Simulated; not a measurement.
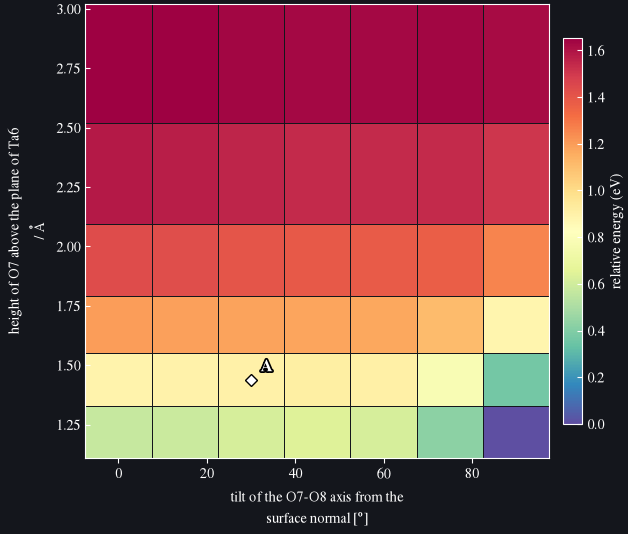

O₂ on a Ta(111) slab cut from the Im-3m phase, its upper half relaxed before the scan (6 atoms of substrate and one adsorbate in a 1 × 1 cell). O2 stands on one site of a rigid substrate while its tilt and height are varied at a fixed bond length; it sits over a hollow of the top layer over the deeper atom Ta5, heights counted from the top plane, tilted towards the long diagonal of the hexagonal 1 × 1 surface cell. The first coordinate is: tilt of the O7-O8 axis from the surface normal; the second: height of O7 above the plane of Ta6. The scan uses a 7 × 6 grid. Points are written as (first, second). Energies: eV, counted from the lowest grid point. Energies and slopes of some neighbouring points disagree (a jump in structure or state, or too coarse a mesh). Method: DFT PBE, scalar-relativistic, plane waves, PAW. Settings: cutoff 420 eV, k-mesh 6×6×1, gaussian smearing 0.1 eV, spin-polarised.

The picture shows one coloured cell a grid point, the point A.

Is A at rest? If not, where is it pushed?

A, at (30°, 1.44 Å), is not a stationary point. The computed force is 0.001 eV for each degree towards smaller values of the first coordinate and 1.4 eV for each Å towards smaller values of the second coordinate.

PAW datasets: the set soft_1.

The run behind this (8 atoms in its input) took 44 min of wall time on 4 threads of Arm Neoverse N1. The command was `dft run input.yaml --threads 4 --pin off --max-ram 12288MiB --backend cpu --events-out ev --progress --plain --runs-dir out`. The host was shared with other jobs. The program was a development build.
